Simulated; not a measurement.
# TiO: Zn on a Ti site, part 2 of 3

Aim: put Zn on a Ti site into a supercell of TiO, relax it, and see where its spin, its levels and any extra charge sit.

DFT PBE, scalar-relativistic, plane waves, PAW. The steps go on from the part before.

## 4. The neutral defect

File input.yaml:

```yaml
crystal:
  lattice:
    - [-1.763556, 4.142, 5.58309]
    - [-1.763556, -4.142, 5.58309]
    - [7.576444, 0.0, 5.58309]
  atoms:
    - { symbol: Zn, position: [0.2505796076, 0.249380094, 0.0006627669], spin: 0.2 }
    - { symbol: Ti, position: [0.7504379981, 0.749033892, 0.0005481504] }
    - { symbol: Ti, position: [0.2502111754, 0.7492743025, 0.5003200654] }
    - { symbol: Ti, position: [0.7505464189, 0.248932548, 0.5002949896] }
    - { symbol: Ti, position: [0.9131462048, 0.9117865358, 0.3454645949] }
    - { symbol: Ti, position: [0.4208270905, 0.4196528422, 0.3462287065] }
    - { symbol: Ti, position: [0.91835083, 0.4106122235, 0.8352681242] }
    - { symbol: Ti, position: [0.4120248492, 0.9170729539, 0.8353308619] }
    - { symbol: Ti, position: [0.0800888082, 0.078950995, 0.6547400501] }
    - { symbol: Ti, position: [0.5882575449, 0.5870754701, 0.6555632093] }
    - { symbol: Ti, position: [0.0884090889, 0.5808503319, 0.1651801215] }
    - { symbol: Ti, position: [0.582464048, 0.0871217273, 0.1651197977] }
    - { symbol: Ti, position: [0.1657117453, 0.1645096649, 0.3476767171] }
    - { symbol: Ti, position: [0.6642554054, 0.6631337767, 0.3470408876] }
    - { symbol: Ti, position: [0.1622419104, 0.6562114842, 0.8523723904] }
    - { symbol: Ti, position: [0.6576198008, 0.1608419069, 0.8524139774] }
    - { symbol: Ti, position: [0.8362836408, 0.8351093868, 0.6538919628] }
    - { symbol: Ti, position: [0.3345676441, 0.333421111, 0.653257695] }
    - { symbol: Ti, position: [0.8432958251, 0.3374327494, 0.1487292762] }
    - { symbol: Ti, position: [0.3387902074, 0.841775426, 0.1486275556] }
    - { symbol: O, position: [0.0748611807, 0.0733500795, 0.1902508122], spin: 0.2 }
    - { symbol: O, position: [0.5875485421, 0.5861580105, 0.1713240894] }
    - { symbol: O, position: [0.0853852754, 0.584002866, 0.6709394481] }
    - { symbol: O, position: [0.5851731921, 0.084255047, 0.6709577893] }
    - { symbol: O, position: [0.9132906303, 0.9118259653, 0.8293788525] }
    - { symbol: O, position: [0.4262236704, 0.4248307228, 0.8097070638], spin: 0.2 }
    - { symbol: O, position: [0.9155028015, 0.4142244433, 0.3301303223] }
    - { symbol: O, position: [0.4154010907, 0.9143556175, 0.3300237892] }
    - { symbol: O, position: [0.3386622151, 0.3372113131, 0.1880046587], spin: 0.2 }
    - { symbol: O, position: [0.8319054334, 0.8304705784, 0.1720405942] }
    - { symbol: O, position: [0.327711892, 0.826178708, 0.6725141959] }
    - { symbol: O, position: [0.8274248439, 0.3265321381, 0.6724176961] }
    - { symbol: O, position: [0.669006672, 0.6676762682, 0.8290994315] }
    - { symbol: O, position: [0.1620605374, 0.1607144161, 0.8133607046], spin: 0.2 }
    - { symbol: O, position: [0.6732654815, 0.171778093, 0.3281441758] }
    - { symbol: O, position: [0.1730365644, 0.6719325263, 0.3281113773] }
    - { symbol: O, position: [0.7504505878, 0.7492579428, 0.5002786284] }
    - { symbol: O, position: [0.25030658, 0.2490550902, 0.5003507416] }
    - { symbol: O, position: [0.7504995297, 0.2491753315, 0.0004915823] }
    - { symbol: O, position: [0.250620667, 0.7488652321, 0.0004956666] }
magnetization:
  spin_polarized: true
basis:
  ecutwfc: 420
  fft_grid_basis: typed
kpoints:
  mp_grid: { grid: [2, 2, 2] }
hamiltonian:
  xc: pbe
  pseudopotentials: { kind: paw }
scf:
  occupations: { method: gaussian, width: 0.05 }
output:
  forces: true
  stress: false
  eigenvalues: true
  bader: true
  write_density: true
  volumetric_format: npy
  populations: true
```

On the command line:

```console
dft run input.yaml --threads 4 --pin off --max-ram 10240MiB --backend cpu --events-out ev --progress --plain --runs-dir out
```

Log:

```text
Warning: RAYON_NUM_THREADS=4 ignored (pool sized by the plan → 4); use --threads N
Engine: dft, aarch64-unknown-linux-gnu
Pseudopotentials: kind: paw
Pseudopotential: Zn, paw, valence charge 12, recommended cutoff 420 eV (normal), Zn.paw
Pseudopotential: Ti, paw, valence charge 12, recommended cutoff 420 eV (normal), Ti.paw
Pseudopotential: O, paw, valence charge 6, recommended cutoff 420 eV (normal), O.paw
Functional definition: PBE
  parameter kappa = 0.804
  parameter beta = 0.06672455060314922
  exchange = pbe_x(kappa = kappa, mu = beta*pi^2/3)
  correlation = pbe_c(beta = beta)
Crystal: 40 atoms, lattice volume = 431.978 Å³
Basis set: ecut = 420 eV, 8403 PW (Γ), exchange–correlation on 96×96×128 points (8 copies of the dense FFT grid, shifted against one another)
Bands: 221, of which v1, the nominal top of the filled ones, is band 180 counted from 1 (179 counted from 0)
Symmetry: 1 space group operations
Space group: P1 (ITA 1), of the structure as read, at distance tolerance 7.6e-5 Å
Magnetic group: BNS 1.1 (UNI 1), of the structure as read, at distance tolerance 7.6e-5 Å
k-points: 8
Non-local potential: Zn, projectors of the file, l = 0: 2, l = 1: 2, l = 2: 3, l = 3: 1
Non-local potential: Ti, projectors of the file, l = 0: 3, l = 1: 2, l = 2: 3, l = 3: 1
Non-local potential: O, projectors of the file, l = 0: 2, l = 1: 2, l = 2: 1
PAW form: soft (Blöchl's): semilocal exchange-correlation on the pseudo side does not see the compensation charge
PAW one-centre angular grid: Zn, 590 points (default); XC on 64 Gauss nodes
PAW one-centre angular grid: Ti, 590 points (default); XC on 64 Gauss nodes
PAW one-centre angular grid: O, 110 points (default); XC on 64 Gauss nodes
Initial density: superposition of atomic densities (chi_scale 0.1, normalization cell, long waves kept (reshape's long-wave potential 0.21 eV rms))
Starting moments: Σ|m| = 1 μB on 5 of 40 sites
Initial wavefunctions: pseudopotential atomic-orbital guess
Functional: x = pbe(κ = 0.804, μ = 0.2195149727645171), c = pbe(β = 0.06672455060314922)
SCF iter   1: F=—  HF=-62233.058236 eV  |F-HF|=—  |Δ(HF+E_count)|=         —  Δρ=7.38e-2 (↑7.38e-2 ↓7.16e-2)  dr2=1.90e2  dr2_m=1.67e-1  M=0.030 μB ∫|m|=0.218 μB  β_m=0.30  ethr=3.10e-3  ⟨swp⟩=6.5  Hψ=14351  notcnv=0  defer=3
Mixer restart at iter 1: flushing history
preconditioner: auto → Kerker (q_TF=auto, 2.647 Å⁻¹)  [metal: Δε(μ)=0.006 eV  Ē_g=8.286 eV  σ=0.050 eV  W_gap=0.07  n_scr=134 (ndim 8)  ℏωp=25.8 eV  f_vac=0.000  D(μ)=15.71/eV (n_scr^D=116)]
spin=Collinear: Kerker preconditioning applied to the charge; magnetization (m = ρ↑ − ρ↓) channel mixes plain (no charge-response kernel on spin).
SCF iter   2: F=—  HF=-62214.192883 eV  |F-HF|=—  |Δ(HF+E_count)|=    1.89e1  Δρ=2.99e-2 (↑2.99e-2 ↓2.86e-2)  dr2=3.59e1  dr2_m=9.37e-2  M=0.032 μB ∫|m|=0.138 μB  β_m=0.33  ethr=3.10e-3  ⟨swp⟩=3.0  Hψ=6942  notcnv=0  defer=512
SCF iter   3: F=—  HF=-62210.989042 eV  |F-HF|=—  |Δ(HF+E_count)|=    3.20e0  Δρ=1.90e-2 (↑1.84e-2 ↓1.90e-2)  dr2=2.25e1  dr2_m=4.28e-2  M=0.013 μB ∫|m|=0.098 μB  β_m=0.45  ethr=3.10e-3  ⟨swp⟩=2.8  Hψ=4793  notcnv=0  defer=514
SCF iter   4: F=—  HF=-62211.295705 eV  |F-HF|=—  |Δ(HF+E_count)|=   3.07e-1  Δρ=1.15e-2 (↑1.11e-2 ↓1.15e-2)  dr2=7.13e0  dr2_m=3.41e-3  M=0.002 μB ∫|m|=0.041 μB  β_m=0.50  ethr=3.10e-3  ⟨swp⟩=2.0  Hψ=4068  notcnv=0  defer=514
SCF iter   5: F=—  HF=-62209.873619 eV  |F-HF|=—  |Δ(HF+E_count)|=    1.42e0  Δρ=7.35e-3 (↑7.26e-3 ↓7.35e-3)  dr2=1.94e0  dr2_m=1.80e-3  M=-0.004 μB ∫|m|=0.015 μB  β_m=0.52  ethr=1.98e-3  ⟨swp⟩=2.9  Hψ=5570  notcnv=0  defer=474
SCF iter   6: F=—  HF=-62209.712287 eV  |F-HF|=—  |Δ(HF+E_count)|=   1.61e-1  Δρ=5.26e-3 (↑5.13e-3 ↓5.26e-3)  dr2=8.22e-1  dr2_m=1.42e-3  M=-0.002 μB ∫|m|=0.015 μB  β_m=0.59  ethr=5.38e-4  ⟨swp⟩=2.3  Hψ=4309  notcnv=0  defer=468
SCF iter   7: F=—  HF=-62209.866011 eV  |F-HF|=—  |Δ(HF+E_count)|=   1.54e-1  Δρ=3.41e-3 (↑3.41e-3 ↓3.36e-3)  dr2=4.43e-1  dr2_m=2.90e-4  M=-0.000 μB ∫|m|=0.011 μB  β_m=0.58  ethr=2.28e-4  ⟨swp⟩=2.4  Hψ=4636  notcnv=0  defer=458
SCF iter   8: F=—  HF=-62209.868694 eV  |F-HF|=—  |Δ(HF+E_count)|=   2.68e-3  Δρ=2.33e-3 (↑2.33e-3 ↓2.31e-3)  dr2=1.82e-1  dr2_m=3.87e-5  M=0.001 μB ∫|m|=0.008 μB  β_m=0.53  ethr=1.23e-4  ⟨swp⟩=2.0  Hψ=4750  notcnv=0  defer=458
SCF iter   9: F=—  HF=-62209.865091 eV  |F-HF|=—  |Δ(HF+E_count)|=   3.60e-3  Δρ=1.16e-3 (↑1.16e-3 ↓1.16e-3)  dr2=4.18e-2  dr2_m=1.11e-5  M=0.001 μB ∫|m|=0.005 μB  β_m=0.69  ethr=5.07e-5  ⟨swp⟩=2.0  Hψ=4412  notcnv=0  defer=458
[... 4 lines left out ...]
SCF iter  14: F=—  HF=-62209.875500 eV  |F-HF|=—  |Δ(HF+E_count)|=   2.98e-4  Δρ=1.05e-4 (↑1.05e-4 ↓1.04e-4)  dr2=2.73e-4  dr2_m=1.79e-7  M=0.000 μB ∫|m|=0.001 μB  β_m=0.65  ethr=8.44e-8  ⟨swp⟩=2.0  Hψ=5372  notcnv=0  defer=458
SCF iter  15: F=—  HF=-62209.875504 eV  |F-HF|=—  |Δ(HF+E_count)|=   4.21e-6  Δρ=5.27e-5 (↑5.27e-5 ↓5.26e-5)  dr2=8.15e-5  dr2_m=1.33e-8  M=0.000 μB ∫|m|=0.000 μB  β_m=0.58  ethr=7.59e-8  ⟨swp⟩=2.0  Hψ=4800  notcnv=0  defer=458
SCF iter  16: F=—  HF=-62209.875553 eV  |F-HF|=—  |Δ(HF+E_count)|=   4.80e-5  Δρ=2.75e-5 (↑2.75e-5 ↓2.73e-5)  dr2=2.28e-5  dr2_m=9.09e-9  M=0.000 μB ∫|m|=0.000 μB  β_m=0.60  ethr=2.26e-8  ⟨swp⟩=2.0  Hψ=4362  notcnv=0  defer=458
SCF iter  17: F=—  HF=-62209.875558 eV  |F-HF|=—  |Δ(HF+E_count)|=   5.09e-6  Δρ=1.29e-5 (↑1.29e-5 ↓1.27e-5)  dr2=5.49e-6  dr2_m=2.52e-9  M=0.000 μB ∫|m|=0.000 μB  β_m=0.75  ethr=6.33e-9  ⟨swp⟩=2.0  Hψ=4122  notcnv=0  defer=458
SCF iter  18: F=—  HF=-62209.875560 eV  |F-HF|=—  |Δ(HF+E_count)|=   2.42e-6  Δρ=1.86e-5 (↑1.85e-5 ↓1.86e-5)  dr2=1.11e-5  dr2_m=3.71e-10  M=0.000 μB ∫|m|=0.000 μB  β_m=0.75  ethr=1.52e-9  ⟨swp⟩=2.0  Hψ=4870  notcnv=0  defer=458
SCF iter  19: F=—  HF=-62209.875560 eV  |F-HF|=—  |Δ(HF+E_count)|=   2.69e-7  Δρ=8.76e-6 (↑8.76e-6 ↓8.76e-6)  dr2=2.76e-6  dr2_m=1.38e-10  M=0.000 μB ∫|m|=0.000 μB  β_m=0.65  ethr=1.52e-9  ⟨swp⟩=2.0  Hψ=4478  notcnv=0  defer=458
SCF iter  20: F=—  HF=-62209.875560 eV  |F-HF|=—  |Δ(HF+E_count)|=   8.37e-8  Δρ=6.08e-6 (↑6.08e-6 ↓6.06e-6)  dr2=1.39e-6  dr2_m=7.96e-11  M=0.000 μB ∫|m|=0.000 μB  β_m=0.56  ethr=7.67e-10  ⟨swp⟩=2.0  Hψ=4600  notcnv=0  defer=458
SCF iter  21: F=—  HF=-62209.875560 eV  |F-HF|=—  |Δ(HF+E_count)|=   8.03e-8  Δρ=3.49e-6 (↑3.49e-6 ↓3.45e-6)  dr2=4.39e-7  dr2_m=8.27e-11  M=0.000 μB ∫|m|=0.000 μB  β_m=0.51  ethr=3.85e-10  ⟨swp⟩=2.0  Hψ=4116  notcnv=0  defer=458
SCF iter  22: F=—  HF=-62209.875560 eV  |F-HF|=—  |Δ(HF+E_count)|=   1.77e-8  Δρ=1.70e-6 (↑1.69e-6 ↓1.70e-6)  dr2=1.51e-7  dr2_m=4.60e-11  M=0.000 μB ∫|m|=0.000 μB  β_m=0.63  ethr=1.22e-10  ⟨swp⟩=2.0  Hψ=3813  notcnv=0  defer=458
SCF iter  23: F=-62209.875560 eV  HF=-62209.875560 eV  |F-HF|=6.01e-8  |Δ(HF+E_count)|=   4.98e-9  Δρ=1.45e-6 (↑1.45e-6 ↓1.42e-6)  dr2=8.67e-8  dr2_m=2.07e-11  M=0.000 μB ∫|m|=0.000 μB  ethr=2.78e-11  ⟨swp⟩=14.7  Hψ=14807  notcnv=0
SCF 1 converged in 23 iterations: F = -62209.875560 eV  dr2 = 8.67e-8
WARN: the starting moments were not kept: the SCF closed with an absolute magnetisation of 7.0e-5 μB, where they sum to 1 μB in size (5 sites). That is at most 0.1 of that sum. Measured as dr2_m measures the in/out step, that magnetisation stands 2.1e-10 eV from none, at or under the dr2_threshold of 1.0e-7 eV: it is no larger than a step whose dr2_m would equal this threshold. The system may hold no moment; this SCF shows only that its start led to no more than that. To try another start: raise the starting moments (crystal.atoms[].spin, magnetization.per_species, magnetization.initial_magnetization, or on a non-collinear deck that types none of these the spinor_matrix: blocks that start its atoms; where the total moment is fixed, keep their sum and leave initial_magnetization as it is; typed ones take the place of any that the run laid by itself, positive ones on a crystal's lanthanoids without a Hubbard term where scf.initial_density.shell_occupations: [] is typed) or, if the notice of its spin-set hold's release reads "site moments contracting" or "site moments show no strong build", lengthen the hold (scf.mixing.spin_hold: { on: { confirm: 4 } }). Each may lead to a state that holds a moment. A second SCF, from the converged charge density, with the starting moments and any scf.initial_density.shell_occupations laid on it anew, would have followed, and was not run: the deck does not ask for one (magnetization.retry_lost_moments is false, the default). To let it run, set magnetization.retry_lost_moments: true and run the deck again, where that key's refused combinations let it; where memory then withholds it, that run's warning says so.
SCF converged after 23 iterations
Magnetization: 0.0000 μB (180.0000 up, 180.0000 down)
Absolute magnetization: 0.0001 μB (∫|ρ↑−ρ↓|, with the PAW one-centre terms)
Spin contamination: 0.0000 ħ² per cell (⟨S²⟩ above its minimum at these occupations)
Per-site moments (μB) at R_I (Å): [(5.5271878886242984e-8, 0.926961467706726), (-2.59490567995494e-6, 0.8493515433730691), (-1.3931690376964182e-7, 0.8558456164852959), (-1.0926315289922675e-7, 0.8555672865507895), (1.0105252598062544e-6, 0.8176734594495976), (-9.078766017817606e-7, 0.8325919590104287), (3.6007213932310122e-6, 0.8451606657335398), (2.6885589111342104e-6, 0.8456102477979881), (-7.05762538192781e-7, 0.8324617580760556), (1.0358108648792023e-6, 0.8176436629937235), (4.909647404520477e-6, 0.8457798561115123), (4.202465992120009e-6, 0.8454531517300917), (-5.23951851297516e-7, 0.8213942551092667), (-1.3900039456671645e-6, 0.828945110770231), (4.509031438862655e-6, 0.827292981898247), (3.787859940856923e-6, 0.8274723640344539), (-7.880839010849766e-7, 0.8291045023521325), (-2.9739654776763914e-7, 0.8212876646999535), (3.258502291764887e-6, 0.8277203080270931), (2.8716488554822434e-6, 0.8274152541741402), (-1.1413031655762593e-7, 0.8176734594495976), (-3.741739457814067e-8, 0.8493515433730691), (-2.7002054111098625e-8, 0.8561516331928114), (-4.311056458486577e-8, 0.8561551501875105), (-3.698311136692434e-8, 0.8498913962362583), (-1.1137261117616551e-7, 0.8176436629937235), (-3.7293659143503525e-8, 0.8555672865507895), (-4.816390617415721e-8, 0.8558456164852959), (-2.2981286294051224e-7, 0.8325919590104287), (-9.834349527987699e-8, 0.8651148264502977), (1.744911143889462e-7, 0.8564999060502476), (1.8202251417589425e-7, 0.856577949359269), (-6.821564417158035e-8, 0.8655521891613673), (-1.9510025728975523e-7, 0.8324617580760556), (1.8681038253445315e-7, 0.8568568936163772), (1.879261861745222e-7, 0.8566411206343663), (-8.2571117797269e-8, 0.8196915692237609), (-3.0609453782082886e-8, 0.8212876646999535), (7.319257950070399e-8, 0.8274723640344539), (6.984642486666628e-8, 0.827292981898247)]
Free energy (F): -62209.875560 eV
Harris-Foulkes:  -62209.875560 eV  (|F-HF|=6.01e-8)
Internal energy: -62209.861354 eV  (E = F + TS)
E sigma→0 (E₀):  -62209.868457 eV
Entropy (-TS):   -0.014206 eV (-0.355 meV/atom)
Fermi energy:    14.531996 eV
--- Per-component energies (eV) ---
  E_band       = -2544.848033
  E_kinetic    = 8866.875832
  E_local      = -22453.242132  (includes V_loc(G=0)·N_el)
  E_nonlocal   = 1713.857284
  E_hartree    = 8982.849351
  E_xc         = -3489.628927
  E_vxc        = -4287.242783  (∫ρ·V_xc dr)
  E_paw        = -24891.728081  (= ΣΔE_a)
  E_vpaw       = -4350.842784  (= ΣTr[D̂ρ^β])
  E_aug_tail   = 0.050585  (compensation charges beyond the density's cutoff)
  E_ewald      = -30938.895267
  E_smearing   = -0.014206  (= −TS)
  E_closure    = 0.000000  (closes the sum)
  Σ components = -62209.875560   (vs F -62209.875560, Δ=0.00e0)
--- Forces (eV/Å), atoms counted from 1 ---
  atom   1  Zn     0.00058770     0.00296139    -0.00322326
  atom   2  Ti    -0.00484387    -0.00047034     0.00062042
  atom   3  Ti     0.00206998     0.01301927     0.00589307
  atom   4  Ti     0.00448696    -0.01900040     0.00548063
  atom   5  Ti    -0.00251709    -0.00296954    -0.00129548
  atom   6  Ti     0.01018779     0.00722574    -0.01155780
  atom   7  Ti     0.00670454    -0.01147762    -0.00497496
  atom   8  Ti     0.00602675     0.00908401    -0.01194544
  atom   9  Ti    -0.01110394     0.00753729     0.00066317
  atom  10  Ti     0.00363750     0.00008040    -0.00123581
  atom  11  Ti    -0.00488589     0.00196418     0.00971876
  atom  12  Ti     0.00252543    -0.00665835     0.00264133
  atom  13  Ti    -0.02481137     0.00417026    -0.00542109
  atom  14  Ti    -0.01768120     0.00278398    -0.00531082
  atom  15  Ti     0.00346423    -0.00673727    -0.00408345
  atom  16  Ti    -0.00007110     0.00257830    -0.00476911
  atom  17  Ti     0.00767295     0.00115736    -0.00501021
  atom  18  Ti     0.00234550     0.00504213     0.00781033
  atom  19  Ti    -0.00147400    -0.00306883     0.00572989
  atom  20  Ti     0.00073825    -0.00237430     0.01328408
  atom  21  O     -0.00410864    -0.00436700     0.00970705
  atom  22  O     -0.00690319    -0.00173412     0.00326602
  atom  23  O     -0.00315459    -0.00106116    -0.00297301
  atom  24  O     -0.00262561     0.00855162    -0.00393507
  atom  25  O      0.00999350    -0.00574518     0.00481910
  atom  26  O      0.00662712    -0.00164336    -0.00565313
  atom  27  O      0.00731323     0.00462441     0.00285536
  atom  28  O      0.00515943     0.00325283     0.00244485
  atom  29  O     -0.00046024    -0.00118119     0.00267849
  atom  30  O     -0.00026031    -0.00168404    -0.01087414
  atom  31  O     -0.01335677     0.00004741    -0.00206788
  atom  32  O     -0.00953884     0.00139750    -0.00264153
  atom  33  O      0.00424894     0.00002452     0.00115818
  atom  34  O      0.00605803    -0.00160566    -0.00412498
  atom  35  O      0.00937275     0.00627796     0.00028867
  atom  36  O      0.01237046    -0.00528316     0.00297233
  atom  37  O      0.00039178     0.00075902     0.00261606
  atom  38  O      0.00381873    -0.00067183     0.00659458
  atom  39  O     -0.00211186     0.00037410    -0.00054085
  atom  40  O     -0.00587281    -0.00518008     0.00018802
  max |Σ_I F_I| component: 2.08e-4 eV/Å
--- Band table (eV; the first three rows and the last of 16) ---
[... 4 lines left out ...]
--- Löwdin populations: 40 sites ---
  site symbol       q [e]    m [muB]
     0     Zn     10.8995    -0.0000
     1     Ti     11.3757    -0.0000
     2     Ti     11.3895    -0.0000
     3     Ti     11.3894    -0.0000
     4     Ti     11.1546     0.0000
     5     Ti     11.1719    -0.0000
     6     Ti     11.1909     0.0000
     7     Ti     11.1911     0.0000
     8     Ti     11.1726    -0.0000
     9     Ti     11.1529     0.0000
    10     Ti     11.1926     0.0000
    11     Ti     11.1918     0.0000
    12     Ti     11.1950    -0.0000
    13     Ti     11.2161    -0.0000
    14     Ti     11.2352     0.0000
    15     Ti     11.2357     0.0000
    16     Ti     11.2166    -0.0000
    17     Ti     11.1939    -0.0000
    18     Ti     11.2354     0.0000
    19     Ti     11.2347     0.0000
    20      O      6.7482    -0.0000
    21      O      6.6839    -0.0000
    22      O      6.6867    -0.0000
    23      O      6.6867    -0.0000
    24      O      6.6852    -0.0000
    25      O      6.7481    -0.0000
    26      O      6.6856    -0.0000
    27      O      6.6860    -0.0000
    28      O      6.7230    -0.0000
    29      O      6.6940    -0.0000
    30      O      6.6896     0.0000
    31      O      6.6895     0.0000
    32      O      6.6935    -0.0000
    33      O      6.7208    -0.0000
    34      O      6.6900     0.0000
    35      O      6.6899     0.0000
    36      O      6.6493    -0.0000
    37      O      6.6581    -0.0000
    38      O      6.6549     0.0000
    39      O      6.6550     0.0000
  spilling = 0.005408 (of n_electrons = 360.000000)
--- Bader charges: 40 sites ---
  site symbol  charge [e]  shift [e]    m [muB]
     0     Zn     -0.0066     0.0003     0.0000
     1     Ti      1.0275     0.0003     0.0000
     2     Ti      1.0154     0.0003     0.0000
     3     Ti      1.0160     0.0003     0.0000
     4     Ti      1.5034     0.0011     0.0000
     5     Ti      1.4606     0.0007     0.0000
     6     Ti      1.5366     0.0005     0.0000
     7     Ti      1.5360     0.0005     0.0000
     8     Ti      1.4617     0.0007     0.0000
     9     Ti      1.5083     0.0011     0.0000
    10     Ti      1.5335     0.0005     0.0000
    11     Ti      1.5343     0.0005     0.0000
    12     Ti      1.4788     0.0008     0.0000
    13     Ti      1.4038     0.0005     0.0000
    14     Ti      1.4763     0.0004     0.0000
    15     Ti      1.4751     0.0004     0.0000
    16     Ti      1.4039     0.0005     0.0000
    17     Ti      1.4818     0.0008     0.0000
    18     Ti      1.4764     0.0004     0.0000
    19     Ti      1.4771     0.0004     0.0000
    20      O     -1.3279     0.0008     0.0000
    21      O     -1.3645     0.0002     0.0000
    22      O     -1.3770     0.0003     0.0000
    23      O     -1.3770     0.0003     0.0000
    24      O     -1.3645     0.0002     0.0000
    25      O     -1.3280     0.0008     0.0000
    26      O     -1.3768     0.0003     0.0000
    27      O     -1.3767     0.0003     0.0000
    28      O     -1.3032     0.0006     0.0000
    29      O     -1.3552     0.0000     0.0000
    30      O     -1.3484     0.0002     0.0000
    31      O     -1.3485     0.0002     0.0000
    32      O     -1.3566     0.0000     0.0000
    33      O     -1.3041     0.0006     0.0000
    34      O     -1.3477     0.0002     0.0000
    35      O     -1.3475     0.0002     0.0000
    36      O     -1.3089     0.0015     0.0000
    37      O     -1.2888     0.0012     0.0000
    38      O     -1.2993     0.0012     0.0000
    39      O     -1.2991     0.0012     0.0000
  estimated error of the sums over rays = 7.1e-4 e
```

Wall time 2.6 min (4 threads of Arm Neoverse V2, shared host); peak memory 2.8 GiB.

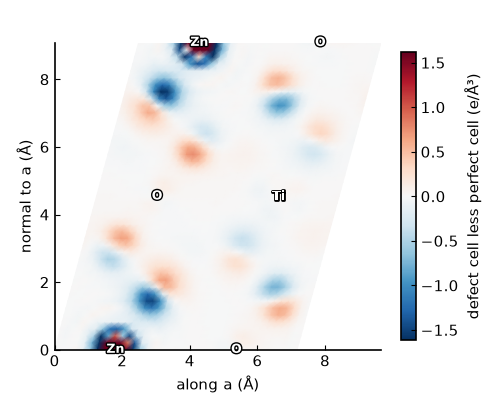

Density of the defect cell less that of the perfect one in a lattice plane of the grid's cell (edges 7.17 and 9.41 Å, at 0.249 of the third edge), which holds Zn and Ti and O; moved atoms show as pairs of gain and loss.

[end of part 2 of 3]
